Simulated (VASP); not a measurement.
# Atoms in SrHfO₃

SrHfO₃ in the cubic space group Pm3̄m, a = 4.062 Å. Cell and atoms were relaxed with LDA in VASP.

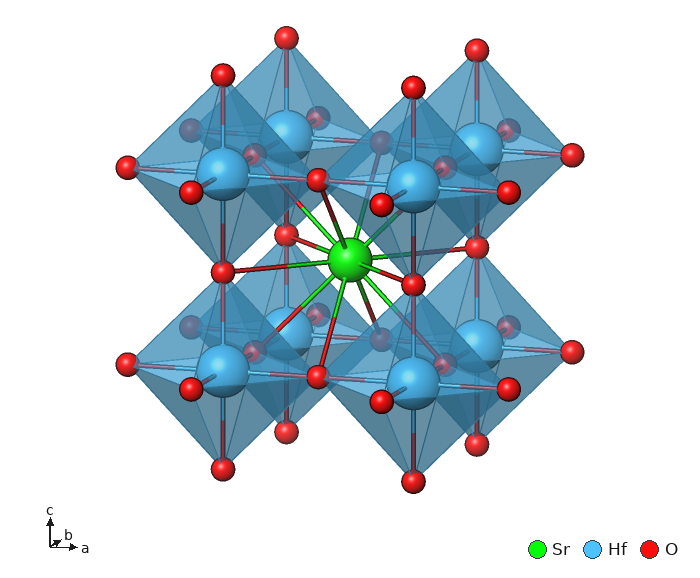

The Hf atoms sit inside the shaded polyhedra. Thin lines mark the conventional cell. Atoms beyond the cell are drawn where they complete the neighbours of those inside.

Each Sr has twelve O neighbours, 2.87 Å away, at the corners of a regular cuboctahedron. Each Hf has six O neighbours, 2.03 Å away, at the corners of a regular octahedron. The SrO₁₂ cuboctahedra share faces and corners with one another. The HfO₆ octahedra share corners with one another. Each O is bound to two Hf and four Sr. Taken together, the bonds run through the whole crystal in three dimensions.

The conventional cell holds 1 formula unit in 67.0 Å³, which makes a density of 7.78 g/cm³.

Run time: 8 s on 8 MPI ranks of Intel Xeon 6975P-C (Granite Rapids), shared host (VASP, cell relaxation, LDA, SrHfO3, 5 atoms, k-mesh 6×6×6, cutoff 520 eV).
